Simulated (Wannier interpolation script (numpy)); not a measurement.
# Spin Hall conductivity of Zr as the cell is strained

Zirconium (Zr) (space group P6₃/mmc, No. 194), with a = 3.232 Å and c = 5.147 Å. PBE with spin–orbit coupling in Quantum ESPRESSO, Wannier interpolation from 5 × 5 × 3 to 70 × 70 × 42 k-points, with Fermi occupations at 300 K. σ^z_xy is the flow along x of spin along z, driven by a field along y. Values are in (ħ/e) S/cm and double in the other common unit, ħ/2e. Here x lies along a and z along c. The other runs stretch or squeeze this cell along z and keep its volume.

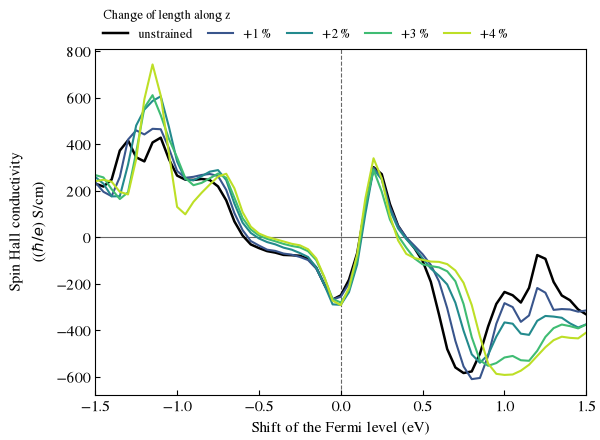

| change of length along z | spin Hall conductivity σ^z_xy at the Fermi level ((ħ/e) S/cm) |
| --- | --- |
| unstrained | −249 |
| +1 % | −255 |
| +2 % | −290 |
| +3 % | −280 |
| +4 % | −291 |

At the Fermi level the spin Hall conductivity σ^z_xy goes from −249 to −291 (ħ/e) S/cm from the first run of the table to the last, though not steadily. Each curve has its own Fermi level as zero. The sum holds the intrinsic contribution only, without scattering.

Unless a measurement is named, the values are calculated.

Wall times in the study that this comes from, which may hold more runs than are used here (PBE, spin-orbit, Zr, 2 atoms, cutoff 761.9 eV), on shared hosts:

| program | run | k-mesh | hardware | runs | wall time |
| --- | --- | --- | --- | --- | --- |
| Quantum ESPRESSO's pw.x | SCF | 8×8×4 | 4 MPI ranks of Arm Neoverse V1 | 5 | 27 to 29 s each |
| Quantum ESPRESSO's pw.x | states at fixed density | 5×5×3 | 4 MPI ranks of Arm Neoverse V1 | 5 | 1.9 to 2 min each |
| Wannier interpolation script | sums over meshes up to 70×70×42 | 5×5×3 | 4 threads of Arm Neoverse V1 | 5 | 28 to 30 s each |

Each time is that of one step. Some steps read the files of earlier runs, which need not all be listed here.
